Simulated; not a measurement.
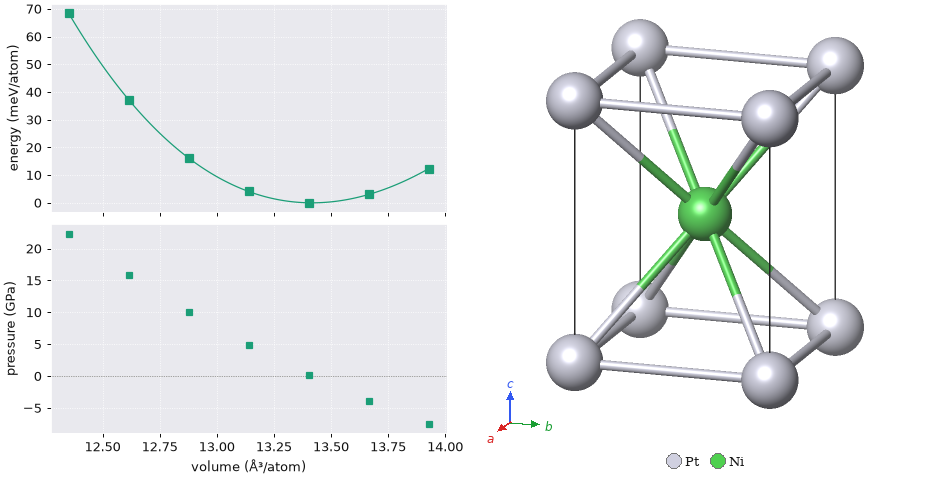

Calculation: all-electron LAPW DFT, collinear spins; energies at scaled volumes of the given cell, shape and fractions fixed, counted from the fit's minimum, third-order Birch-Murnaghan fit. Level: PBE, collinear spin.

- k mesh: 10×10×8
- occupations: Fermi–Dirac
- smearing width: 0.05 eV
- potentials: all electron LAPW, scalar relativistic
- program settings: basis error eV/atom 0.0005

Cell as given: a = 2.710 Å, b = 2.710 Å, c = 3.578 Å, α = 90.00°, β = 90.00°, γ = 90.00°; 2 atoms.

**Figure.** Energy and pressure against volume for NiPt, space group P4/mmm (No. 123). The conventional cell is drawn beside the plot.

A third-order Birch–Murnaghan fit gives V0 = 13.42 Å³/atom, B0 = 219 GPa and B′ = 5.1. The energy is 68.49 meV/atom at volume 12.35 Å³/atom and 12.32 meV/atom at 13.93 Å³/atom; the lowest computed point is at volume 13.40 Å³/atom (0.01 meV/atom), in a single well. The pressure falls from 22.34 GPa at volume 12.35 Å³/atom to −7.43 GPa at 13.93 Å³/atom, and changes sign near 13.42 Å³/atom.

Keep in mind: spin-orbit coupling left out, heavy elements; shape and atomic fractions are frozen while scaling, which makes layered, chain and framework solids too stiff.

Time and hardware: the PBE equation of state behind this (2 atoms in its input) took 7.7 min on 2 threads of Intel Xeon Platinum 8259CL (Skylake/Cascade Lake). The host was shared with other jobs. The program was a development build.
